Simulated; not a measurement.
# GaP (F-43m): the host for defect calculations, part 2 of 2

Before any defect goes in: GaP (F-43m) at rest, and how it screens a charge.

Plane-wave PAW DFT, r2SCAN; relaxation of the host's cell and atoms; PAW set soft_1 (the session's first sound run).

So far, mean electronic dielectric tensor: step 3 (dielectric tensors of the host) 10.7.

## (5) Defect free supercell at the zone centre

Level of this step: plane-wave PAW DFT, r2SCAN; single point of the defect-free host, a test of the k-point sampling; PAW set soft_1.

System of this step: GaP (F-43m). The cell holds 54 atoms: 27 Ga and 27 P. Cell: a = 11.565 Å, b = 11.565 Å, c = 11.565 Å, α = 60.0°, β = 60.0°, γ = 60.0°.

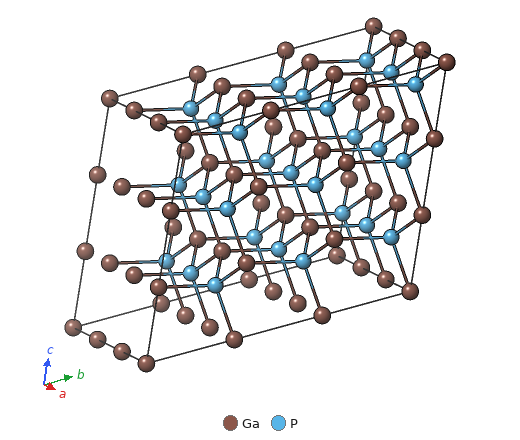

The cell of this step (gallium brown, phosphorus blue). Bonds to atoms that aren't drawn are left out. Some periodic images of atoms are drawn too.

File pristine.sampling_gamma/input.yaml:

```yaml
crystal:
  lattice:
    - [0.0, 8.1774375, 8.1774375]
    - [8.1774375, 0.0, 8.1774375]
    - [8.1774375, 8.1774375, 0.0]
  atoms:
    - { symbol: Ga, position: [0.0, 0.0, 0.0] }
    - { symbol: P, position: [0.25, 0.25, 0.25] }
    - { symbol: Ga, position: [0.0, 0.0, 0.3333333333] }
    - { symbol: P, position: [0.25, 0.25, 0.5833333333] }
    - { symbol: Ga, position: [0.0, 0.0, 0.6666666667] }
    - { symbol: P, position: [0.25, 0.25, 0.9166666667] }
    - { symbol: Ga, position: [0.0, 0.3333333333, 0.0] }
    - { symbol: P, position: [0.25, 0.5833333333, 0.25] }
    - { symbol: Ga, position: [0.0, 0.3333333333, 0.3333333333] }
    - { symbol: P, position: [0.25, 0.5833333333, 0.5833333333] }
    - { symbol: Ga, position: [0.0, 0.3333333333, 0.6666666667] }
    - { symbol: P, position: [0.25, 0.5833333333, 0.9166666667] }
    - { symbol: Ga, position: [0.0, 0.6666666667, 0.0] }
    - { symbol: P, position: [0.25, 0.9166666667, 0.25] }
    - { symbol: Ga, position: [0.0, 0.6666666667, 0.3333333333] }
    - { symbol: P, position: [0.25, 0.9166666667, 0.5833333333] }
    - { symbol: Ga, position: [0.0, 0.6666666667, 0.6666666667] }
    - { symbol: P, position: [0.25, 0.9166666667, 0.9166666667] }
    - { symbol: Ga, position: [0.3333333333, 0.0, 0.0] }
    - { symbol: P, position: [0.5833333333, 0.25, 0.25] }
    - { symbol: Ga, position: [0.3333333333, 0.0, 0.3333333333] }
    - { symbol: P, position: [0.5833333333, 0.25, 0.5833333333] }
    - { symbol: Ga, position: [0.3333333333, 0.0, 0.6666666667] }
    - { symbol: P, position: [0.5833333333, 0.25, 0.9166666667] }
    - { symbol: Ga, position: [0.3333333333, 0.3333333333, 0.0] }
    - { symbol: P, position: [0.5833333333, 0.5833333333, 0.25] }
    - { symbol: Ga, position: [0.3333333333, 0.3333333333, 0.3333333333] }
    - { symbol: P, position: [0.5833333333, 0.5833333333, 0.5833333333] }
    - { symbol: Ga, position: [0.3333333333, 0.3333333333, 0.6666666667] }
    - { symbol: P, position: [0.5833333333, 0.5833333333, 0.9166666667] }
    - { symbol: Ga, position: [0.3333333333, 0.6666666667, 0.0] }
    - { symbol: P, position: [0.5833333333, 0.9166666667, 0.25] }
    - { symbol: Ga, position: [0.3333333333, 0.6666666667, 0.3333333333] }
    - { symbol: P, position: [0.5833333333, 0.9166666667, 0.5833333333] }
    - { symbol: Ga, position: [0.3333333333, 0.6666666667, 0.6666666667] }
    - { symbol: P, position: [0.5833333333, 0.9166666667, 0.9166666667] }
    - { symbol: Ga, position: [0.6666666667, 0.0, 0.0] }
    - { symbol: P, position: [0.9166666667, 0.25, 0.25] }
    - { symbol: Ga, position: [0.6666666667, 0.0, 0.3333333333] }
    - { symbol: P, position: [0.9166666667, 0.25, 0.5833333333] }
    - { symbol: Ga, position: [0.6666666667, 0.0, 0.6666666667] }
    - { symbol: P, position: [0.9166666667, 0.25, 0.9166666667] }
    - { symbol: Ga, position: [0.6666666667, 0.3333333333, 0.0] }
    - { symbol: P, position: [0.9166666667, 0.5833333333, 0.25] }
    - { symbol: Ga, position: [0.6666666667, 0.3333333333, 0.3333333333] }
    - { symbol: P, position: [0.9166666667, 0.5833333333, 0.5833333333] }
    - { symbol: Ga, position: [0.6666666667, 0.3333333333, 0.6666666667] }
    - { symbol: P, position: [0.9166666667, 0.5833333333, 0.9166666667] }
    - { symbol: Ga, position: [0.6666666667, 0.6666666667, 0.0] }
    - { symbol: P, position: [0.9166666667, 0.9166666667, 0.25] }
    - { symbol: Ga, position: [0.6666666667, 0.6666666667, 0.3333333333] }
    - { symbol: P, position: [0.9166666667, 0.9166666667, 0.5833333333] }
    - { symbol: Ga, position: [0.6666666667, 0.6666666667, 0.6666666667] }
    - { symbol: P, position: [0.9166666667, 0.9166666667, 0.9166666667] }
basis:
  ecutwfc: 500
  xc_grid: 2
hamiltonian:
  xc: r2scan
  pseudopotentials: { kind: paw, paw: { folder: soft_1 } }
kpoints:
  mp_grid: { grid: [1, 1, 1] }
scf:
  occupations: { method: fermi_dirac, width: 0.01 }
  max_iter: 100
  lower_state_search: "off"
checkpoint:
  write: "../pristine.sampling_gamma.run"
  compress: false
  write_wavefunctions: false
  write_every: 100000
```

Launch:

```bash
$ dft run input.yaml --threads 32 --pin off --max-ram 84787MiB --backend cuda --events-out ev --progress --plain --runs-dir out --max-vram 78GiB
```

Numbers of over 12 decimals in the logs are rounded to 6 here.

What it wrote:

```text
[...]
GPU FFT provider: cuFFT
GPU libraries: cuBLAS 13.8.1, cuFFT 12.4.0, cuSOLVER 12.3.2
[...]
Crystal: 54 atoms, lattice volume = 1093.658 Å³
Basis set: ecut = 500 eV, 27725 PW (Γ), exchange–correlation on 180×180×180 points (8 copies of the dense FFT grid, shifted against one another)
Bands: 297, of which v1, the nominal top of the filled ones, is band 243 counted from 1 (242 counted from 0)
Symmetry: 648 space group operations
[...]
k-points: 1
[...]
GPU buffer pool allocated for 729000 grid points (all kernels)
[...]
SCF iter   1: F=-122846.695817 eV  HF=-122850.954156 eV  |Δ(HF+E_count)|=         —  Δρ=5.49e-2  dr2=2.37e1  dr2_τ=5.97e-1  Hψ=1145
[...]
SCF iter   3: F=-122850.164891 eV  HF=-122850.164910 eV  |Δ(HF+E_count)|=   4.66e-1  Δρ=3.63e-3  dr2=2.19e-1  dr2_τ=3.50e-3  Hψ=370
automatic band count: iteration 3 solves 281 bands in place of 297: the levels show a gap, and the empty bands left out lie too high to hold charge; the band table lists the bands solved (type scf.n_extra_bands for more)
SCF iter   4: F=-122850.183958 eV  HF=-122850.188562 eV  |Δ(HF+E_count)|=   2.37e-2  Δρ=1.80e-3  dr2=1.71e-2  dr2_τ=2.61e-4  Hψ=535
[...]
SCF iter   9: F=-122850.189170 eV  HF=-122850.189170 eV  |Δ(HF+E_count)|=   2.06e-7  Δρ=1.17e-6  dr2=2.51e-8  dr2_τ=2.36e-10  Hψ=753
SCF 1 converged in 9 iterations: F = -122850.189170 eV  dr2 = 2.51e-8
[...]
SCF converged after 9 iterations
Free energy (F): -122850.189170 eV
[...]
Internal energy: -122850.189170 eV  (E = F + TS)
E sigma→0 (E₀):  -122850.189170 eV
Fermi energy:    7.954454 eV
[...]
```

Run time: 1.4 s. Hardware: 1 × NVIDIA GB200 with 32 threads of Arm Neoverse V2, shared host; peak memory 1.2 GiB; 3.2 s of CPU time.

## (6) Defect free supercell at the quarter point

The supercell is run at one point off the zone centre, to see how far that sampling misses the dense mesh.

pristine.sampling_quarter/input.yaml, as its differences from pristine.sampling_gamma/input.yaml of step 5:

```diff
@@ -67,3 +67,3 @@
 kpoints:
-  mp_grid: { grid: [1, 1, 1] }
+  mp_grid: { grid: [1, 1, 1], shift: [0.25, 0.25, 0.25] }
 scf:
@@ -73,3 +73,3 @@
 checkpoint:
-  write: "../pristine.sampling_gamma.run"
+  write: "../pristine.sampling_quarter.run"
   compress: false
```

What it wrote:

```text
[...]
GPU FFT provider: cuFFT
GPU libraries: cuBLAS 13.8.1, cuFFT 12.4.0, cuSOLVER 12.3.2
[...]
Crystal: 54 atoms, lattice volume = 1093.658 Å³
Basis set: ecut = 500 eV, 27725 PW (Γ), exchange–correlation on 180×180×180 points (8 copies of the dense FFT grid, shifted against one another)
Bands: 297, of which v1, the nominal top of the filled ones, is band 243 counted from 1 (242 counted from 0)
Symmetry: 162 space group operations
k-points: 1
[...]
GPU buffer pool allocated for 729000 grid points (all kernels)
[...]
SCF iter   1: F=-122854.427003 eV  HF=-122857.483198 eV  |Δ(HF+E_count)|=         —  Δρ=5.22e-2  dr2=2.05e1  dr2_τ=5.16e-1  Hψ=1156
[...]
SCF iter   9: F=-122857.216440 eV  HF=-122857.216440 eV  |Δ(HF+E_count)|=   1.77e-7  Δρ=8.58e-7  dr2=1.29e-8  dr2_τ=1.05e-10  Hψ=910
SCF 1 converged in 9 iterations: F = -122857.216440 eV  dr2 = 1.29e-8
[...]
SCF converged after 9 iterations
Free energy (F): -122857.216440 eV
[...]
Internal energy: -122857.216440 eV  (E = F + TS)
E sigma→0 (E₀):  -122857.216440 eV
Fermi energy:    7.909686 eV
[...]
```

Run time: 1.4 s. Hardware: 1 × NVIDIA GB200 with 32 threads; peak memory 1.5 GiB; 3.3 s of CPU time.

## (7) Results

```yaml
primitive_cell_vectors_lengths: 3.855, 3.855, 3.855 Å
electronic_dielectric_constant: 10.68
static_dielectric_constant: 12.72
gap_on_the_k_mesh_of_the_response_run_pbesol: 1.52 eV
energy_an_atom_at_the_zone_centre_alone_less_that_on_the_dense_mesh: 0.242 eV
energy_an_atom_at_one_point_at_less_that_on_the_dense_mesh: 0.112 eV
```

In words: The k-mesh can miss the band edges, so this gap is an upper bound at this level. All at zero temperature.

[Logs are printed without paths, hosts, clocks, repeated set-up lines and the standing remarks that a program may print on its own settings, such as how far it seeks lower states.]

[Hosts, paths, dates, database ids (printed as entryN), source tags and the programs' standing remarks are cut or masked in the printed files.]

[Runs of the host that timed out are not shown.]

[For some hosts the program warned that the k-mesh of the response run may be too coarse for force constants and the static dielectric constant; such warnings are not always shown.]

[The program warned that the k-mesh of a response run behind this text may be too coarse: force constants, and the static dielectric constant and all else formed from them, are not shown converged.]
